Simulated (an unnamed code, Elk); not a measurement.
# Optical response of a layer of CdBrCl (model structure)

Wanted: the polarisability per area and the absorbance of a CdBrCl (model structure) sheet. The cell was made here by substitution or stacking, whether or not such a phase is known. The cell is first relaxed with the unnamed code.

Program: Elk 11.2.3 (patched build). Level of theory: DFT, PBE, all-electron APW+lo, Dirac cores, scalar-relativistic bands, independent-particle optical response without local fields. Results are calculated unless marked as measured.

## 1. The starting structure

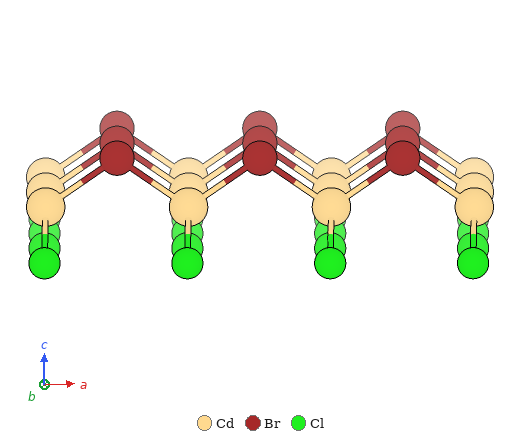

The starting structure, seen nearly edge on (cadmium orange, bromine red, chlorine green). 3×3×1 cells are drawn. Some periodic images of atoms are drawn too.

The cell holds 3 atoms: 1 Cd, 1 Br and 1 Cl. Its edges and angles: a = 4.307 Å, b = 4.304 Å, c = 29.704 Å, α = 90.0°, β = 90.0°, γ = 89.9°. The Cl of the upper face replaced by Br in a single layer of CdCl2. Vacuum lies along c. The height across the vacuum is the one that the program set for its solve, not the one typed.

## 2. Relaxation

Spectra hang on bond lengths, so the cell is first brought to its minimum.

This step: DFT, PBE, plane-wave PAW, default files, scalar-relativistic, relaxation (unnamed code).

Contents of input.yaml:

```yaml
crystal:
  lattice:
    - [4.30688265, 0.0, 0.0]
    - [0.00685821, 4.30353311, 0.0]
    - [0.0, 0.0, 18.82076046]
  atoms:
    - { symbol: Cd, position: [0.00858746, 0.49800599, 0.5001266] }
    - { symbol: Br, position: [0.50758646, 0.51474692, 0.57842594] }
    - { symbol: Cl, position: [0.0, 0.0, 0.42157406] }
  periodic: [true, true, false]
kpoints:
  mp_grid: { grid: [5, 5, 1] }
scf:
  occupations: { method: fermi_dirac, width: 0.05 }
hamiltonian:
  xc: pbe
output:
  forces: true
  stress: true
relax:
  f_tol: 0.02
  max_steps: 50
  cell: {}
```

Command:

```sh
$ dft run input.yaml --threads 4 --pin off --max-ram 8192MiB --backend cpu --events-out ev --progress --plain --runs-dir out
```

Numbers of over 12 decimals in the logs are rounded to 6 here.

The log of the run:

```text
Warning: crystal.periodic: the lattice vector that does not repeat stood 0.000° off the slab's normal, 18.821 Å along it as the deck builds it. The run solves the slab on a vector along the normal, 29.704 Å long, with every atom where it was (on the deck's vector they left 15.87 Å outside them, and the widest stretch free of ions among them is 1.48 Å). A fractional position that the run reports is one of the run's ce [...]
crystal.periodic: the lattice vector that does not repeat stood 0.000° off the slab's normal, 18.821 Å along it as the deck builds it. The run solves the slab on a vector along the normal, 29.704 Å long, with every atom where it was (on the deck's vector they left 15.87 Å outside them, and the widest stretch free of ions among them is 1.48 Å). A fractional position that the run reports is one of the run's cell, which [...]
Engine: dft, aarch64-unknown-linux-gnu
Pseudopotentials: kind: paw
Pseudopotential: Cd, paw, valence charge 20, recommended cutoff 420 eV (normal), Cd.paw
Pseudopotential: Br, paw, valence charge 7, recommended cutoff 420 eV (normal), Br.paw
Pseudopotential: Cl, paw, valence charge 7, recommended cutoff 420 eV (normal), Cl.paw
Functional definition: PBE
  parameter kappa = 0.804
  parameter beta = 0.066725
  exchange = pbe_x(kappa = kappa, mu = beta*pi^2/3)
  correlation = pbe_c(beta = beta)
Crystal: 3 atoms, lattice volume = 550.561 Å³
Basis set: ecut = 420 eV, 10691 PW (Γ), exchange–correlation on 60×60×400 points (8 copies of the dense FFT grid, shifted against one another)
Bands: 21, of which v1, the nominal top of the filled ones, is band 17 counted from 1 (16 counted from 0)
Symmetry: 1 space group operations
Space group: P1 (ITA 1), of the structure as read, at distance tolerance 8.2e-5 Å
k-points: 13 of 25 (time reversal used)
Non-local potential: Cd, projectors of the file, l = 0: 3, l = 1: 2, l = 2: 2, l = 3: 1
Non-local potential: Br, projectors of the file, l = 0: 2, l = 1: 2, l = 2: 2
Non-local potential: Cl, projectors of the file, l = 0: 2, l = 1: 2, l = 2: 2
PAW form: soft (Blöchl's): semilocal exchange-correlation on the pseudo side does not see the compensation charge
PAW one-centre angular grid: Cd, 590 points (default); XC on 64 Gauss nodes
PAW one-centre angular grid: Br, 110 points (default); XC on 64 Gauss nodes
PAW one-centre angular grid: Cl, 110 points (default); XC on 64 Gauss nodes
Initial density: superposition of atomic densities (neutral atoms: chi_scale 0, normalization atom), corrected by the library's trained network
Initial wavefunctions: pseudopotential atomic-orbital guess
Functional: x = pbe(κ = 0.804, μ = 0.219515), c = pbe(β = 0.066725)
SCF iter   1: F=—  HF=-12119.936340 eV  |F-HF|=—  |Δ(HF+E_count)|=         —  Δρ=3.88e-4  dr2=3.29e-3  ethr=1.77e-3  ⟨swp⟩=13.8  Hψ=2097  notcnv=0
preconditioner: auto → Resta (q_TF=auto, 1.715 Å⁻¹)  ε∞=1.5  [insulator: Δε(μ)=3.156 eV  Ē_g=11.560 eV  σ=0.050 eV  W_gap=1.00  n_scr=52 (ndim 8)  ℏωp=8.1 eV  f_vac=0.795  D(μ)=0.00/eV (n_scr^D=0)  ε∞_Penn≈1.5  vacuum switching on, ρ_ref=9.7e-3 e/Å³]
SCF iter   2: F=—  HF=-12119.938684 eV  |F-HF|=—  |Δ(HF+E_count)|=   2.34e-3  Δρ=2.65e-4  dr2=1.18e-3  ethr=9.66e-6  ⟨swp⟩=3.9  Hψ=872  notcnv=0
SCF iter   3: F=—  HF=-12119.938616 eV  |F-HF|=—  |Δ(HF+E_count)|=   6.74e-5  Δρ=1.17e-4  dr2=1.08e-4  ethr=3.49e-6  ⟨swp⟩=2.2  Hψ=347  notcnv=0
SCF iter   4: F=—  HF=-12119.939028 eV  |F-HF|=—  |Δ(HF+E_count)|=   4.12e-4  Δρ=9.68e-5  dr2=7.65e-5  ethr=3.18e-7  ⟨swp⟩=3.7  Hψ=711  notcnv=0
SCF iter   5: F=—  HF=-12119.938921 eV  |F-HF|=—  |Δ(HF+E_count)|=   1.07e-4  Δρ=2.30e-5  dr2=3.71e-6  ethr=2.25e-7  ⟨swp⟩=2.5  Hψ=417  notcnv=0
SCF iter   6: F=—  HF=-12119.938932 eV  |F-HF|=—  |Δ(HF+E_count)|=   1.04e-5  Δρ=4.44e-6  dr2=1.72e-7  ethr=1.09e-8  ⟨swp⟩=2.8  Hψ=516  notcnv=0
SCF iter   7: F=-12119.938932 eV  HF=-12119.938932 eV  |F-HF|=5.65e-9  |Δ(HF+E_count)|=   9.52e-8  Δρ=1.94e-6  dr2=2.11e-8  ethr=2.94e-10  ⟨swp⟩=6.5  Hψ=1193  notcnv=0
SCF 1 converged in 7 iterations: F = -12119.938932 eV  dr2 = 2.11e-8
  greatest PAW one-centre occupation: 1.000 electrons in one spin orbital (limit 2), on the Cd atom at site 0 (counted from 0), in its partial waves of l = 0
relax step   1: F+E_penalty+E_count = -12119.93893189 eV  Δ(F+E_penalty+E_count) = +0.000e0 eV  max|allowed force component| = 7.517e-1 eV/Å  Δτ_max = 0.0000 Å  P = -0.680 N/m  Ω = 550.561 Å³  fix = [c, alpha, beta]  reactions: c +0.000 N/m; alpha +0.000, beta +0.000 N/m/rad  (7 SCF iters, dr2 threshold 1.00e-7 eV, accepted)
Crystal: 3 atoms, lattice volume = 542.721 Å³
Basis set: ecut = 420 eV, 10543 PW (Γ), exchange–correlation on 60×60×400 points (8 copies of the dense FFT grid, shifted against one another)
Initial density: handed on by an earlier stage of this run
Initial wavefunctions: those handed on with the density
iter 1 solved again at ethr=2.82e-4 eV; its pass at ethr=3.10e-3 eV (dr2=9.58e-2 eV) is discarded
SCF iter   1: F=—  HF=-12120.010160 eV  |F-HF|=—  |Δ(HF+E_count)|=         —  Δρ=1.62e-3  dr2=9.42e-2  ethr=2.82e-4  ⟨swp⟩=2.1  Hψ=1926  notcnv=0
preconditioner: auto → Resta (q_TF=auto, 1.719 Å⁻¹)  ε∞=1.5  [insulator: Δε(μ)=3.196 eV  Ē_g=11.634 eV  σ=0.050 eV  W_gap=1.00  n_scr=52 (ndim 8)  ℏωp=8.1 eV  f_vac=0.795  D(μ)=0.00/eV (n_scr^D=0)  ε∞_Penn≈1.5  vacuum switching on, ρ_ref=9.8e-3 e/Å³]
SCF iter   2: F=—  HF=-12119.992128 eV  |F-HF|=—  |Δ(HF+E_count)|=   1.80e-2  Δρ=1.52e-3  dr2=2.81e-2  ethr=2.77e-4  ⟨swp⟩=5.4  Hψ=767  notcnv=0
SCF iter   3: F=—  HF=-12119.986157 eV  |F-HF|=—  |Δ(HF+E_count)|=   5.97e-3  Δρ=5.69e-4  dr2=1.57e-3  ethr=8.25e-5  ⟨swp⟩=3.2  Hψ=487  notcnv=0
SCF iter   4: F=—  HF=-12119.985893 eV  |F-HF|=—  |Δ(HF+E_count)|=   2.64e-4  Δρ=1.29e-4  dr2=1.21e-4  ethr=4.61e-6  ⟨swp⟩=2.0  Hψ=461  notcnv=0
SCF iter   5: F=—  HF=-12119.985820 eV  |F-HF|=—  |Δ(HF+E_count)|=   7.30e-5  Δρ=4.96e-5  dr2=1.01e-5  ethr=3.56e-7  ⟨swp⟩=2.7  Hψ=484  notcnv=0
SCF iter   6: F=—  HF=-12119.985823 eV  |F-HF|=—  |Δ(HF+E_count)|=   3.62e-6  Δρ=1.83e-5  dr2=2.41e-6  ethr=2.98e-8  ⟨swp⟩=3.2  Hψ=597  notcnv=0
SCF iter   7: F=-12119.985822 eV  HF=-12119.985823 eV  |F-HF|=9.44e-8  |Δ(HF+E_count)|=   6.28e-7  Δρ=5.28e-6  dr2=1.95e-7  ethr=8.82e-10  ⟨swp⟩=4.8  Hψ=1373  notcnv=0
SCF 2 converged in 7 iterations: F = -12119.985822 eV  dr2 = 1.95e-7
relax step   2: F+E_penalty+E_count = -12119.98582247 eV  Δ(F+E_penalty+E_count) = -4.689e-2 eV  max|allowed force component| = 2.614e-1 eV/Å  Δτ_max = 0.0860 Å  P = -0.338 N/m  Ω = 542.721 Å³  energy of the carried Pulay correction = +1.994e-4 eV  fix = [c, alpha, beta]  reactions: c -0.000 N/m; alpha -0.000, beta +0.000 N/m/rad  (7 SCF iters, dr2 threshold 3.00e-7 eV, accepted)
Crystal: 3 atoms, lattice volume = 537.802 Å³
Basis set: ecut = 420 eV, 10451 PW (Γ), exchange–correlation on 60×60×400 points (8 copies of the dense FFT grid, shifted against one another)
iter 1 solved again at ethr=1.55e-5 eV; its pass at ethr=3.10e-3 eV (dr2=5.27e-3 eV) is discarded
SCF iter   1: F=—  HF=-12119.996920 eV  |F-HF|=—  |Δ(HF+E_count)|=         —  Δρ=4.95e-4  dr2=5.31e-3  ethr=1.55e-5  ⟨swp⟩=2.0  Hψ=1877  notcnv=0
preconditioner: auto → Resta (q_TF=auto, 1.722 Å⁻¹)  ε∞=1.5  [insulator: Δε(μ)=2.950 eV  Ē_g=11.646 eV  σ=0.050 eV  W_gap=1.00  n_scr=52 (ndim 8)  ℏωp=8.2 eV  f_vac=0.794  D(μ)=0.00/eV (n_scr^D=0)  ε∞_Penn≈1.5  vacuum switching on, ρ_ref=9.8e-3 e/Å³]
SCF iter   2: F=—  HF=-12119.995880 eV  |F-HF|=—  |Δ(HF+E_count)|=   1.04e-3  Δρ=3.89e-4  dr2=1.54e-3  ethr=1.55e-5  ⟨swp⟩=3.1  Hψ=516  notcnv=0
SCF iter   3: F=—  HF=-12119.995605 eV  |F-HF|=—  |Δ(HF+E_count)|=   2.75e-4  Δρ=1.63e-4  dr2=1.26e-4  ethr=4.54e-6  ⟨swp⟩=2.6  Hψ=409  notcnv=0
SCF iter   4: F=—  HF=-12119.995469 eV  |F-HF|=—  |Δ(HF+E_count)|=   1.36e-4  Δρ=4.07e-5  dr2=8.90e-6  ethr=3.71e-7  ⟨swp⟩=2.1  Hψ=425  notcnv=0
SCF iter   5: F=—  HF=-12119.995470 eV  |F-HF|=—  |Δ(HF+E_count)|=   4.61e-7  Δρ=1.12e-5  dr2=5.23e-7  ethr=2.62e-8  ⟨swp⟩=2.8  Hψ=489  notcnv=0
SCF iter   6: F=-12119.995470 eV  HF=-12119.995470 eV  |F-HF|=2.38e-8  |Δ(HF+E_count)|=   2.84e-7  Δρ=3.25e-6  dr2=5.31e-8  ethr=8.82e-10  ⟨swp⟩=6.0  Hψ=1142  notcnv=0
SCF 3 converged in 6 iterations: F = -12119.995470 eV  dr2 = 5.31e-8
relax step   3: F+E_penalty+E_count = -12119.99546997 eV  Δ(F+E_penalty+E_count) = -9.648e-3 eV  max|allowed force component| = 4.481e-2 eV/Å  Δτ_max = 0.0274 Å  P = -0.341 N/m  Ω = 537.802 Å³  energy of the carried Pulay correction = +3.265e-4 eV  fix = [c, alpha, beta]  reactions: c -0.000 N/m; alpha +0.000, beta +0.000 N/m/rad  (6 SCF iters, dr2 threshold 3.00e-7 eV, accepted)
[...]
relax step   4: F+E_penalty+E_count = -12120.00515443 eV  Δ(F+E_penalty+E_count) = -9.684e-3 eV  max|allowed force component| = 9.557e-2 eV/Å  Δτ_max = 0.0471 Å  P = -0.213 N/m  Ω = 523.666 Å³  energy of the carried Pulay correction = +7.003e-4 eV  fix = [c, alpha, beta]  reactions: c +0.000 N/m; alpha -0.000, beta -0.000 N/m/rad  (6 SCF iters, dr2 threshold 3.00e-7 eV, accepted)
[...]
relax step   5: F+E_penalty+E_count = -12120.00836556 eV  Δ(F+E_penalty+E_count) = -3.211e-3 eV  max|allowed force component| = 5.318e-2 eV/Å  Δτ_max = 0.0218 Å  P = -0.054 N/m  Ω = 513.347 Å³  energy of the carried Pulay correction = +9.816e-4 eV  fix = [c, alpha, beta]  reactions: c +0.000 N/m; alpha -0.000, beta -0.000 N/m/rad  (6 SCF iters, dr2 threshold 3.00e-7 eV, accepted)
[...]
relax step   6: F+E_penalty+E_count = -12120.00874260 eV  Δ(F+E_penalty+E_count) = -3.770e-4 eV  max|allowed force component| = 3.194e-3 eV/Å  Δτ_max = 0.0062 Å  P = -0.013 N/m  Ω = 511.549 Å³  energy of the carried Pulay correction = +1.031e-3 eV  fix = [c, alpha, beta]  reactions: c +0.000 N/m; alpha +0.000, beta -0.000 N/m/rad  (5 SCF iters, dr2 threshold 1.77e-7 eV, accepted)
Initial wavefunctions: pseudopotential atomic-orbital guess (no wavefunctions were taken with the density)
iter 1 solved again at ethr=9.16e-6 eV; its pass at ethr=3.10e-3 eV (dr2=3.12e-3 eV) is discarded
SCF iter   1: F=—  HF=-12120.007675 eV  |F-HF|=—  |Δ(HF+E_count)|=         —  Δρ=5.48e-5  dr2=2.59e-6  ethr=9.16e-6  ⟨swp⟩=3.5  Hψ=2855  notcnv=0
eigensolver tolerance schedule: the retry pair's looser diagonalisation over-reported the residual by 1203.80 of it (diagonalisation noise at an unbounded share of the residual, at the tolerance the schedule requests for it); recorded, not acted on — ethr = c·dr2/N_el stays at c = 1.0e-1
preconditioner: auto → Resta (q_TF=auto, 1.736 Å⁻¹)  ε∞=1.5  [insulator: Δε(μ)=3.013 eV  Ē_g=11.694 eV  σ=0.050 eV  W_gap=1.00  n_scr=48 (ndim 8)  ℏωp=8.4 eV  f_vac=0.789  D(μ)=0.00/eV (n_scr^D=0)  ε∞_Penn≈1.5  vacuum switching on, ρ_ref=9.9e-3 e/Å³]
SCF iter   2: F=—  HF=-12120.007666 eV  |F-HF|=—  |Δ(HF+E_count)|=   9.30e-6  Δρ=2.48e-5  dr2=7.31e-7  ethr=7.61e-9  ⟨swp⟩=3.8  Hψ=756  notcnv=0
SCF iter   3: F=—  HF=-12120.007666 eV  |F-HF|=—  |Δ(HF+E_count)|=   6.65e-7  Δρ=8.97e-6  dr2=9.01e-8  ethr=2.15e-9  ⟨swp⟩=2.1  Hψ=374  notcnv=0
SCF iter   4: F=—  HF=-12120.007666 eV  |F-HF|=—  |Δ(HF+E_count)|=   8.37e-8  Δρ=1.24e-6  dr2=7.34e-9  ethr=2.65e-10  ⟨swp⟩=3.0  Hψ=575  notcnv=0
SCF iter   5: F=—  HF=-12120.007666 eV  |F-HF|=—  |Δ(HF+E_count)|=  3.29e-10  Δρ=4.96e-7  dr2=7.58e-10  ethr=2.16e-11  ⟨swp⟩=2.6  Hψ=444  notcnv=0
SCF iter   6: F=—  HF=-12120.007666 eV  |F-HF|=—  |Δ(HF+E_count)|=  4.13e-10  Δρ=2.03e-7  dr2=2.05e-10  ethr=2.23e-12  ⟨swp⟩=2.8  Hψ=470  notcnv=0
SCF iter   7: F=-12120.007666 eV  HF=-12120.007666 eV  |F-HF|=0.00e0  |Δ(HF+E_count)|=  4.37e-11  Δρ=5.62e-8  dr2=1.28e-11  ethr=1.00e-12  ⟨swp⟩=7.4  Hψ=1742  notcnv=0
SCF 7 converged in 7 iterations: F = -12120.007666 eV  dr2 = 1.28e-11
relax step   7: F+E_penalty+E_count = -12120.00766633 eV  Δ(F+E_penalty+E_count) = +1.076e-3 eV  max|allowed force component| = 3.186e-3 eV/Å  Δτ_max = 0.0000 Å  P = -0.013 N/m  Ω = 511.549 Å³  fix = [c, alpha, beta]  reactions: c +0.000 N/m; alpha -0.000, beta -0.000 N/m/rad  stress off target by 2.49e-2 N/m on what of the cell is left free  SCF on the basis re-selected at this cell (its energy is not comparable with the rows above)  (7 SCF iters)
basis re-selected at this cell: Δ(F+E_penalty+E_count) = +1.076e-3 eV, ΔP = -0.000 N/m vs the last step (what re-selecting the basis moved, of the pressure what is left beyond the Pulay correction that the steps carried, after the strain that the cell walked since its last selection, with what the two solves' SCF thresholds leave and, on support functions, any second-order correction that the steps lacked; it is no m [...]
SCF converged after 7 iterations
Free energy (F): -12120.007666 eV
Harris-Foulkes:  -12120.007666 eV  (|F-HF|=0.00e0)
Internal energy: -12120.007666 eV  (E = F + TS)
E sigma→0 (E₀):  -12120.007666 eV
Fermi energy:    -5.725579 eV
--- Per-component energies (eV) ---
  E_band       = -957.509004
  E_kinetic    = 797.149983
  E_local      = -42236.059572  (includes V_loc(G=0)·N_el)
  E_nonlocal   = 133.420371
  E_hartree    = 20671.607048
  E_xc         = -546.460111
  E_vxc        = -444.608314  (∫ρ·V_xc dr)
  E_paw        = -6990.506796  (= ΣΔE_a)
  E_vpaw       = -550.625782  (= ΣTr[D̂ρ^β])
  E_aug_tail   = 0.000104  (compensation charges beyond the density's cutoff)
  E_ewald      = 16050.841306
  E_smearing   = -0.000000  (= −TS)
  E_closure    = 0.000000  (closes the sum)
  Σ components = -12120.007666   (vs F -12120.007666, Δ=0.00e0)
--- Forces (eV/Å), atoms counted from 1 ---
  atom   1  Cd    -0.00039451    -0.00057326    -0.00318624
  atom   2  Br     0.00020267     0.00066334     0.00194937
  atom   3  Cl     0.00019753    -0.00008949     0.00123712
  max |Σ_I F_I| component: 5.69e-6 eV/Å
--- 2D stress c σ (N/m, compression-positive) ---
       -0.024937      -0.000555       0.000000
       -0.000555      -0.000315       0.000000
        0.000000       0.000000      -0.000000
  P = ½ c Tr σ = -0.0126 N/m
--- Relaxed structure (6 steps of the walk, 6 accepted, 1 SCFs on fresh bases) ---
  F+E_penalty+E_count = -12120.00766633 eV   max|allowed force component| = 3.186e-3 eV/Å   (the final SCF, on the basis selected at the relaxed cell)
  cell:  # Å, volume = 511.5493 Å³
    - [4.209143, -0.000595429, 0]
    - [0.0061076, 4.091445, 0]
    - [0, 0, 29.704143]
  atoms:
    - { symbol: Cd, position: [0.00546726, 0.504506, 0.315312] }
    - { symbol: Br, position: [0.505430, 0.503823, 0.369125] }
    - { symbol: Cl, position: [0.00527701, 0.00442374, 0.266054] }
```

Wall time 19 s (4 threads of Arm Neoverse V2, shared host); peak memory 0.75 GiB.

With the open boundary the program solves in a cell lengthened to 29.7 Å along the normal; volumes below are of that cell.

Step by step:

| step | energy less that of the first step (eV) | largest force component (eV/Å) | volume (Å³) |
| --- | --- | --- | --- |
| 1 | 0.0000 | 0.7517 | 550.56 |
| 2 | -0.0469 | 0.2614 | 542.72 |
| 3 | -0.0565 | 0.0448 | 537.80 |
| 4 | -0.0662 | 0.0956 | 523.67 |
| 5 | -0.0694 | 0.0532 | 513.35 |
| 6 | -0.0698 | 0.0032 | 511.55 |
| 7* | -0.0687 | 0.0032 | 511.55 |

Relaxation steps marked * repeat the geometry before them on a plane-wave basis chosen anew for their cell, so energy and pressure can jump there.

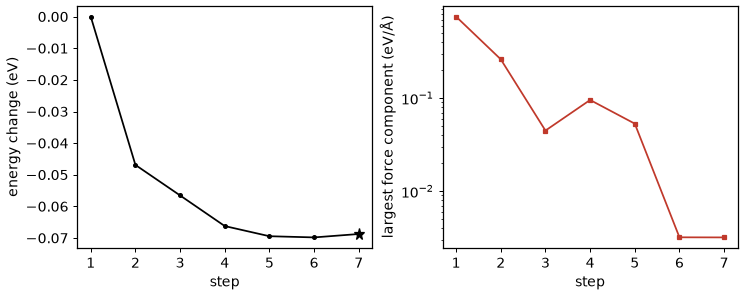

Energy and largest force along the relaxation. Stars mark steps on a basis chosen anew.

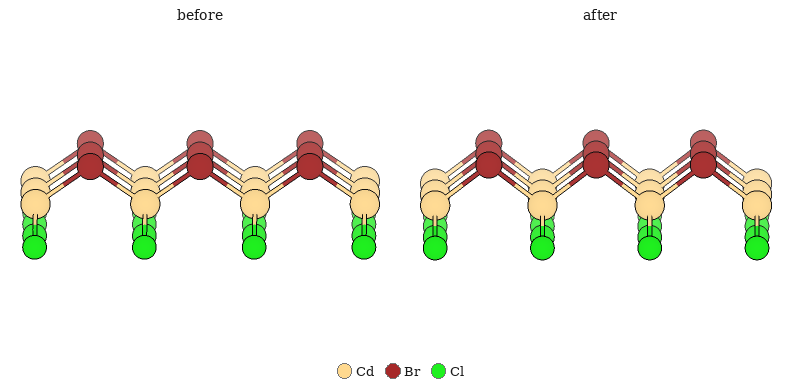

Before and after, at one scale.

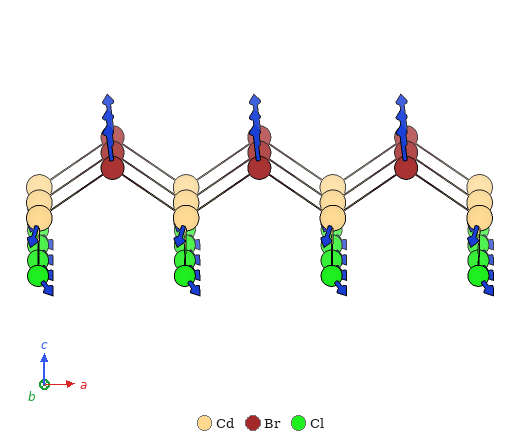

Displacements in the relaxation, exaggerated, measured against the changing cell; the longest in the cell stands for 0.09 Å. 3×3×1 cells are drawn. Some periodic images of atoms are drawn too.

| cell as run | before | after | change |
| --- | --- | --- | --- |
| a (Å) | 4.307 | 4.209 | -2.3 % |
| b (Å) | 4.304 | 4.091 | -4.9 % |
| γ (°) | 89.91 | 89.92 | +0.0 % |

The atoms that moved most (Å, along periodic axes as changes of fractional coordinates times the final cell, across vacuum about the mean position):

| atom | dx | dy | dz | length |
| --- | --- | --- | --- | --- |
| Br2 | -0.009 | -0.045 | 0.078 | 0.090 |
| Cd1 | -0.013 | 0.027 | -0.047 | 0.055 |
| Cl3 | 0.022 | 0.018 | -0.031 | 0.043 |

The relaxed structure:

```
Cd Br Cl
1.0
     4.20914   -0.00060    0.00000
     0.00611    4.09145    0.00000
     0.00000    0.00000   29.70414
Cd Br Cl
1 1 1
Cartesian
  0.0261 2.0642 9.3661
  2.1305 2.0611 10.9646
  0.0222 0.0181 7.9029
```

The relaxation ends with a largest force component of 0.0032 eV/Å.

(Part 1 of 2 ends here.)

[Machine, clock and banner lines and Python warnings are left out of the logs.]

[Logs are printed without paths, hosts, clocks, repeated set-up lines and the standing remarks that a program may print on its own settings, such as how far it seeks lower states.]

[Hosts, paths, dates, database ids (printed as entryN), source tags and the programs' standing remarks are cut or masked in the printed files.]
